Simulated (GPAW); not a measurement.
## BiTeI (P3m1): G0W0 on several meshes in GPAW

Wanted: mesh dependence and cost of G0W0 for BiTeI (P3m1).

Main program and level: GPAW 26.7.0; LDA and many-body steps on it, plane waves.

## (1) Starting point

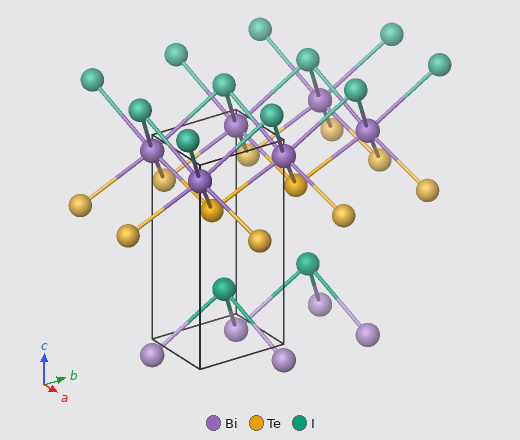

Start, viewed slightly off an axis; bismuth purple, tellurium orange, iodine teal. 1×2×1 cells are drawn. Some periodic images of atoms are drawn too.

As a file:

```cif
data_structure
_symmetry_space_group_name_H-M 'P3m1'
_symmetry_Int_Tables_number 156
_cell_length_a 4.3391
_cell_length_b 4.3391
_cell_length_c 6.8540
_cell_angle_alpha 90.000
_cell_angle_beta 90.000
_cell_angle_gamma 120.000
_cell_volume 111.76
loop_
_atom_site_label
_atom_site_type_symbol
_atom_site_symmetry_multiplicity
_atom_site_Wyckoff_symbol
_atom_site_fract_x
_atom_site_fract_y
_atom_site_fract_z
_atom_site_occupancy
Bi1 Bi 1 a 0.00000 0.00000 0.92134 1
Te1 Te 1 c 0.66667 0.33333 0.68688 1
I1 I 1 b 0.33333 0.66667 0.21109 1
```

The lattice is a measured one from papers, the positions are the Materials Project's; both are kept fixed. Spin-orbit coupling is left out unless a step names it.

## (2) Empty states on the mesh, 3×3×4 mesh, 727 bands

This step: GPAW 26.7.0; DFT, LDA, plane waves, PAW.

The sums over transitions need many empty states on a uniform mesh; this step solves for them.

run.py

```python
import json
import numpy as np
from gpaw.mpi import world
from gpaw import GPAW

calc = GPAW('gs.gpw').fixed_density(kpts={'size': (3, 3, 4), 'gamma': True},
    parallel={'domain': 1, 'band': 1},
    txt='nscf.txt')
calc.diagonalize_full_hamiltonian(nbands=727)
calc.write('full.gpw', mode='all')
res = {}
kpts = calc.get_ibz_k_points()
res['kpts'] = kpts
res['eigenvalues'] = [calc.get_eigenvalues(kpt=k) for k in range(len(kpts))]
res['n_electrons'] = calc.get_number_of_electrons()

if world.rank == 0:
    with open('result.json', 'w') as f:
        json.dump(res, f, default=lambda x: x.tolist())
```

Command:

```sh
$ mpirun -n 8 gpaw python run.py
```

Numbers of over 12 decimals in the logs are rounded to 6 here.

The log of the run:

```text
Diagonalizing LCAO Hamiltonian
Converting LCAO to pw mode
convergence criteria:
- Maximum integral of absolute [eigenst]ate change: 4e-08 eV^2 / valence electron
maximum number of iterations: 100

SCF iterations
|iter     |     time |      energy | eigst |  dens |
|iter:   1|  |             | +1.02 |       |
|iter:   2|  |             | -0.67 |       |
|iter:   3|  |             | -2.27 |       |
[...]
|iter:   7|  |             | -5.76 |       |
|iter:   8|  |             | -6.62 |       |
|iter:   9|  |             | -7.64c|       |
SCF steps: 9
  __  _  _
 | _ |_)|_||  |
 |__||  | ||/\| - 26.7.0

Input parameters:
  mode=PW(ecut=450.000000),
  convergence={'density': 1e-06, 'bands': -3},
  gpts=array([24, 24, 35]),
  kpts=MonkhorstPack(size=(3, 3, 4), gamma=True),
  maxiter=100,
  nbands=21,
  occupations=Occupations(name='fermi-dirac', width=0.001, fixmagmom=False),
  parallel={'domain': 1, 'band': 1},
  xc=XC(name='LDA')
Matrix size: 2429x2429
# Writing to full.gpw (mode='all')
  [... matrices ...]

timing:  # [seconds]
  Total: 27.823  # ━━━━━━━━━━━━━━━━━━━━━━━━━━━━━━━━━━━━━━━━━━━━━━━━━━━━━━━━━━
```

It took 31 s on 8 MPI ranks of Arm Neoverse V2, shared host; peak memory 4.5 GiB; 4.2 min of CPU time.

Numbers from this step:

```yaml
gap: 1.197 eV
k_of_the_valence_top: 0, 0, 0.5
k_of_the_conduction_bottom: 0, 0, 0.5
least_direct_gap: 1.197 eV
k_points_computed: 10
lowest_point_of_the_top_converged_band_above_the_valence_top: 187.9096 eV
```

On this mesh the gap is 1.197 eV.

## (3) 3×3×4

Now the one-shot GW correction: screening in the RPA, then the self-energy of the levels asked for.

This step: G0W0 on LDA, plane waves, PAW.

run.py

```python
import json
import numpy as np
from gpaw.mpi import world
from gpaw.response.g0w0 import G0W0

gw = G0W0('full.gpw',
    filename='gw',
    kpts=[0, 2],
    bands=(12, 16),
    ecut=120,
    nbands=333,
    integrate_gamma='WS',
    ppa=True)
gw.calculate()
res = {mode: {k: v for k, v in r.items() if k != 'sigma_eskwn'}
       for mode, r in gw.all_results.items()}

if world.rank == 0:
    with open('result.json', 'w') as f:
        json.dump(res, f, default=lambda x: x.tolist())
```

Command:

```sh
$ mpirun -n 8 gpaw python run.py
```

The log of the run:

```text
Using integrator: PointIntegrator
FrequencyGridDescriptor(from 0.000+0.000j to 0.000+27.211j eV, 2 points)
Nonperiodic BCs:  [False False False]
Using integrator: PointIntegrator
FrequencyGridDescriptor(from 0.000+0.000j to 0.000+27.211j eV, 2 points)
Nonperiodic BCs:  [False False False]
  ___  _ _ _
 |   || | | |
 | | || | | |
 |__ ||_____|
 |___|

BZ k-points: Symmetries present (total): 6

  [... matrices ...]
36 k-points: 3 x 3 x 4 Monkhorst-Pack grid + [0.000000,0.000000,1/8]
10 k-points in the irreducible part of the Brillouin zone
       k-points in crystal coordinates                weights
   0:     0.00000000    0.00000000    0.00000000          1/36
   1:     0.00000000    0.00000000    0.25000000          2/36
   2:     0.00000000    0.00000000    0.50000000          1/36
   3:     0.33333333    0.00000000   -0.25000000          6/36
   4:     0.33333333    0.00000000    0.00000000          6/36
   5:     0.33333333    0.00000000    0.25000000          6/36
   6:     0.33333333    0.00000000    0.50000000          6/36
   7:     0.33333333    0.33333333    0.00000000          2/36
   8:     0.33333333    0.33333333    0.25000000          4/36
   9:     0.33333333    0.33333333    0.50000000          2/36

Distributing spins, k-points and bands (1 x 2 x 4) over 8 processes
Number of blocks: 1

Quasi particle states:
k-points (IBZ indices): [0, 2]
Band range: (12, 16)
  [... matrices ...]
Computational parameters:
Plane wave cut-off: 120 eV
Number of bands: 333
Coulomb cutoff: None
Broadening: 0.1 eV

fxc modes: GW
Kernel: RPA
Using Godby-Needs plasmon-pole approximation:
  Fitting energy: i*E0, E0 = 1.000 Hartree
Summing all q:

Calculating screened Coulomb potential
No Coulomb truncation
FrequencyGridDescriptor(from 0.000+0.000j to 0.000+27.211j eV, 2 points)
Removing empty qpoint cache files...

Calculating chi0 body with:
    Ground state adapter containing:
    Number of spins: 1
    Number of kpoints: 36
    Number of irreducible kpoints: 10
    Number of completely occupied states: 14
    Number of partially occupied states: 14
    Occupied states memory: 4.306640625 M / cpu

    Linear response parametrization:
    q_c: [0.0, 0.0, 0.0]
    Number of frequency points: 2
    Planewave cutoff: 120.0
    Number of bands: 333
    Number of planewaves: 313
    Broadening (eta): 1e-06
    comm.size: 8
    kncomm.size: 8
    blockcomm.size: 1

    Memory estimate of potentially large arrays:
        chi0_wGG: 2.989777 M / cpu
Integrating chi0 body.

Symmetries of q_c:
    Direct symmetries (Uq -> q): 6
    Indirect symmetries (TUq -> q): 6
In total 12 allowed symmetries.

  [... matrices ...]
10 groups of equivalent kpoints. 72.222222% reduction.

Integral kind: response function
Integrating chi0 head and wings.

Symmetries of q_c:
    Direct symmetries (Uq -> q): 6
    Indirect symmetries (TUq -> q): 6
In total 12 allowed symmetries.

  [... matrices ...]
10 groups of equivalent kpoints. 72.222222% reduction.

Integral kind: response function wings

Calculating chi0 body with:
    Ground state adapter containing:
    Number of spins: 1
    Number of kpoints: 36
    Number of irreducible kpoints: 10
    Number of completely occupied states: 14
    Number of partially occupied states: 14
    Occupied states memory: 4.306640625 M / cpu

[... the further q-points ...]

Results:
f:      Occupation numbers
eps:     KS-eigenvalues [eV]
vxc:     KS vxc [eV]
exx:     Exact exchange [eV]
sigma:   Self-energies [eV]
dsigma:  Self-energy derivatives
Z:       Renormalization factors
qp:      QP-energies [eV]

k-point 0 (0): (0.000, 0.000, 0.000)                GW
band       f     eps     vxc     exx   sigma  dsigma       Z      qp
                                                                   GW
  12   1.000   3.075 -14.596 -16.406   1.398  -0.285   0.778   2.755
  13   1.000   3.366 -14.164 -15.426   1.043  -0.279   0.782   3.195
  14   0.000   5.331 -13.225  -9.457  -3.220  -0.264   0.791   5.765
  15   0.000   6.124 -14.007 -10.239  -3.201  -0.267   0.789   6.572

k-point 1 (2): (0.000, 0.000, 0.500)                GW
band       f     eps     vxc     exx   sigma  dsigma       Z      qp
                                                                   GW
  12   1.000   3.241 -14.821 -16.582   1.361  -0.283   0.779   2.929
  13   1.000   3.854 -14.460 -15.084   0.553  -0.273   0.786   3.798
  14   0.000   5.051 -13.453  -9.765  -3.113  -0.256   0.796   5.509
  15   0.000   5.877 -13.612  -9.966  -3.121  -0.264   0.791   6.293
```

The job ended after 1.7 min (8 MPI ranks; peak memory 4.3 GiB; 13 min of CPU time).

This step gave:

| Item | Value |
| --- | --- |
| G0W0 gap on the points computed | 1.711 eV |
| least direct G0W0 gap on the computed points | 1.711 eV |
| Z at the valence top | 0.7857 |
| Z at the conduction bottom | 0.7962 |
| starting gap on the mesh | 1.197 eV |
| k of the valence top | 0, 0, 0.5 |
| k of the conduction bottom | 0, 0, 0.5 |

The gap on the mesh goes from 1.20 eV to 1.71 eV, a correction of +0.51 eV.

## (4) Empty states on the mesh, 3×3×2 mesh, 343 bands

This step: DFT, LDA, plane waves, PAW.

run.py

```python
import json
import numpy as np
from gpaw.mpi import world
from gpaw import GPAW

calc = GPAW('gs.gpw').fixed_density(kpts={'size': (3, 3, 2), 'gamma': True},
    parallel={'domain': 1, 'band': 1},
    txt='nscf.txt')
calc.diagonalize_full_hamiltonian(nbands=343)
calc.write('full.gpw', mode='all')
res = {}
kpts = calc.get_ibz_k_points()
res['kpts'] = kpts
res['eigenvalues'] = [calc.get_eigenvalues(kpt=k) for k in range(len(kpts))]
res['n_electrons'] = calc.get_number_of_electrons()

if world.rank == 0:
    with open('result.json', 'w') as f:
        json.dump(res, f, default=lambda x: x.tolist())
```

Command:

```sh
$ mpirun -n 6 gpaw python run.py
```

The log of the run:

```text
Diagonalizing LCAO Hamiltonian
Converting LCAO to pw mode
convergence criteria:
- Maximum integral of absolute [eigenst]ate change: 4e-08 eV^2 / valence electron
maximum number of iterations: 100

SCF iterations
|iter     |     time |      energy | eigst |  dens |
|iter:   1|  |             | +1.04 |       |
|iter:   2|  |             | -0.66 |       |
|iter:   3|  |             | -2.28 |       |
[...]
|iter:   7|  |             | -5.57 |       |
|iter:   8|  |             | -6.33 |       |
|iter:   9|  |             | -7.50c|       |
SCF steps: 9
  __  _  _
 | _ |_)|_||  |
 |__||  | ||/\| - 26.7.0

Input parameters:
  mode=PW(ecut=450.000000),
  convergence={'density': 1e-06, 'bands': -3},
  gpts=array([24, 24, 35]),
  kpts=MonkhorstPack(size=(3, 3, 2), gamma=True),
  maxiter=100,
  nbands=21,
  occupations=Occupations(name='fermi-dirac', width=0.001, fixmagmom=False),
  parallel={'domain': 1, 'band': 1},
  xc=XC(name='LDA')
Matrix size: 2429x2429
# Writing to full.gpw (mode='all')
  [... matrices ...]

timing:  # [seconds]
  Total: 13.472  # ━━━━━━━━━━━━━━━━━━━━━━━━━━━━━━━━━━━━━━━━━━━━━━━━━━━━━━━━━━
```

Wall time 16 s (6 MPI ranks); peak memory 3.2 GiB; 98 s of CPU time.

Numbers from this step:

| Property | Result |
| --- | --- |
| gap | 1.197 eV |
| k of the valence top | 0, 0, 0.5 |
| k of the conduction bottom | 0, 0, 0.5 |
| least direct gap | 1.197 eV |
| k points computed | 6 |
| lowest point of the top converged band, above the valence top | 109.6170 eV |

On this mesh the gap is 1.197 eV.

## (5) 3×3×2

This step: G0W0 on LDA, plane waves, PAW.

run.py

```python
import json
import numpy as np
from gpaw.mpi import world
from gpaw.response.g0w0 import G0W0

gw = G0W0('full.gpw',
    filename='gw',
    kpts=[0, 1],
    bands=(12, 16),
    ecut=120,
    nbands=333,
    integrate_gamma='WS',
    ppa=True)
gw.calculate()
res = {mode: {k: v for k, v in r.items() if k != 'sigma_eskwn'}
       for mode, r in gw.all_results.items()}

if world.rank == 0:
    with open('result.json', 'w') as f:
        json.dump(res, f, default=lambda x: x.tolist())
```

Command:

```sh
$ mpirun -n 8 gpaw python run.py
```

The log of the run:

```text
Using integrator: PointIntegrator
FrequencyGridDescriptor(from 0.000+0.000j to 0.000+27.211j eV, 2 points)
Nonperiodic BCs:  [False False False]
Using integrator: PointIntegrator
FrequencyGridDescriptor(from 0.000+0.000j to 0.000+27.211j eV, 2 points)
Nonperiodic BCs:  [False False False]
  ___  _ _ _
 |   || | | |
 | | || | | |
 |__ ||_____|
 |___|

BZ k-points: Symmetries present (total): 6

  [... matrices ...]
18 k-points: 3 x 3 x 2 Monkhorst-Pack grid + [0.000000,0.000000,1/4]
6 k-points in the irreducible part of the Brillouin zone
       k-points in crystal coordinates                weights
   0:     0.00000000    0.00000000    0.00000000          1/18
   1:     0.00000000    0.00000000    0.50000000          1/18
   2:     0.33333333    0.00000000    0.00000000          6/18
   3:     0.33333333    0.00000000    0.50000000          6/18
   4:     0.33333333    0.33333333    0.00000000          2/18
   5:     0.33333333    0.33333333    0.50000000          2/18

Distributing spins, k-points and bands (1 x 2 x 4) over 8 processes
Number of blocks: 1

Quasi particle states:
k-points (IBZ indices): [0, 1]
Band range: (12, 16)
  [... matrices ...]
Computational parameters:
Plane wave cut-off: 120 eV
Number of bands: 333
Coulomb cutoff: None
Broadening: 0.1 eV

fxc modes: GW
Kernel: RPA
Using Godby-Needs plasmon-pole approximation:
  Fitting energy: i*E0, E0 = 1.000 Hartree
Summing all q:

Calculating screened Coulomb potential
No Coulomb truncation
FrequencyGridDescriptor(from 0.000+0.000j to 0.000+27.211j eV, 2 points)
Removing empty qpoint cache files...

Calculating chi0 body with:
    Ground state adapter containing:
    Number of spins: 1
    Number of kpoints: 18
    Number of irreducible kpoints: 6
    Number of completely occupied states: 14
[...]
q_c: [0.0, 0.0, 0.0]
    Number of frequency points: 2
    Planewave cutoff: 120.0
    Number of bands: 333
    Number of planewaves: 313
    Broadening (eta): 1e-06
    comm.size: 8
    kncomm.size: 8
    blockcomm.size: 1

    Memory estimate of potentially large arrays:
        chi0_wGG: 2.989777 M / cpu
Integrating chi0 body.

Symmetries of q_c:
    Direct symmetries (Uq -> q): 6
    Indirect symmetries (TUq -> q): 6
In total 12 allowed symmetries.

  [... matrices ...]
6 groups of equivalent kpoints. 66.666667% reduction.

Integral kind: response function
Integrating chi0 head and wings.

Symmetries of q_c:
    Direct symmetries (Uq -> q): 6
    Indirect symmetries (TUq -> q): 6
In total 12 allowed symmetries.

  [... matrices ...]
6 groups of equivalent kpoints. 66.666667% reduction.

Integral kind: response function wings

Calculating chi0 body with:
    Ground state adapter containing:
    Number of spins: 1
    Number of kpoints: 18
    Number of irreducible kpoints: 6
    Number of completely occupied states: 14
    Number of partially occupied states: 14
    Occupied states memory: 4.306640625 M / cpu

[... the further q-points ...]

Results:
f:      Occupation numbers
eps:     KS-eigenvalues [eV]
vxc:     KS vxc [eV]
exx:     Exact exchange [eV]
sigma:   Self-energies [eV]
dsigma:  Self-energy derivatives
Z:       Renormalization factors
qp:      QP-energies [eV]

k-point 0 (0): (0.000, 0.000, 0.000)                GW
band       f     eps     vxc     exx   sigma  dsigma       Z      qp
                                                                   GW
  12   1.000   3.075 -14.596 -16.410   1.413  -0.285   0.778   2.763
  13   1.000   3.366 -14.164 -15.446   1.079  -0.280   0.781   3.207
  14   0.000   5.331 -13.225  -9.463  -3.225  -0.264   0.791   5.756
[...]
k-point 1 (1): (0.000, 0.000, 0.500)                GW
band       f     eps     vxc     exx   sigma  dsigma       Z      qp
                                                                   GW
[...]
14   0.000   5.051 -13.453  -9.694  -3.192  -0.257   0.796   5.502
  15   0.000   5.877 -13.612  -9.949  -3.147  -0.265   0.791   6.285
```

The job ended after 41 s (8 MPI ranks; peak memory 3.5 GiB).

This step gave:

```
G0W0 gap on the points computed              : 1.698 eV
least direct G0W0 gap on the computed points : 1.698 eV
Z at the valence top                         : 0.7851
Z at the conduction bottom                   : 0.7956
starting gap on the mesh                     : 1.197 eV
k of the valence top                         : 0, 0, 0.5
k of the conduction bottom                   : 0, 0, 0.5
```

Against G0W0 in GPAW (3×3×4 mesh, 333 bands, screening to 120 eV, Godby-Needs plasmon pole), the gap moves by −0.013 eV.

## (6) Side by side

Times are wall times on 8 MPI ranks of Arm Neoverse V2, shared host, good to a factor of about two.

```
  run   mesh  bands  screening cutoff (eV)  DFT gap (eV)  gap on the mesh (eV)  direct (eV)     time
3×3×4  3×3×4    333                    120         1.197                 1.711        1.711  1.7 min
3×3×2  3×3×2    333                    120         1.197                 1.698        1.698     41 s
```

## (7) Outcome

```
3×3×4        : 1.711 eV
3×3×2        : 1.698 eV
known limits : not at the basis limit; no spin-orbit coupling; coarse k mesh
```

What this shows: 3×3×2: −0.013 eV against 3×3×4. Bands and cutoff are finite, so the gap is not at the basis limit. The miss can reach some tenths of an eV and take either sign; the mesh is an error of its own. These stock PAW sets were not made for GW; the filled d or f shell of I and Te lies in the frozen core, which bears on start and correction. In the G0W0 runs levels were corrected at 2 k points alone, so a gap called «on the mesh» is the least over those, and an edge elsewhere would be missed. A denser mesh or path gives a starting gap of 1.08 eV: the GW mesh misses a band edge, so its gaps are not the fundamental one. The 3×3×4 mesh is coarse for this cell, which bears on the long-range parts of exchange and screening. Where an edge is built on 6p states of lead, bismuth or thallium, scalar-relativistic gaps usually stand too wide, by a few tenths to over one eV. The many-body steps are scalar-relativistic: spin-orbit coupling is not in them.

[Paths, hosts, dates, memory and timing lines, banners, echoed tables and standing remarks are left out of the program output.]

[Logs are printed without paths, hosts, clocks, repeated set-up lines and the standing remarks that a program may print on its own settings, such as how far it seeks lower states.]

[Runs of the session that timed out or met a known fault of the program may be left out.]

[Hosts, paths, dates, database ids (printed as entryN), source tags and the programs' standing remarks are cut or masked in the printed files.]
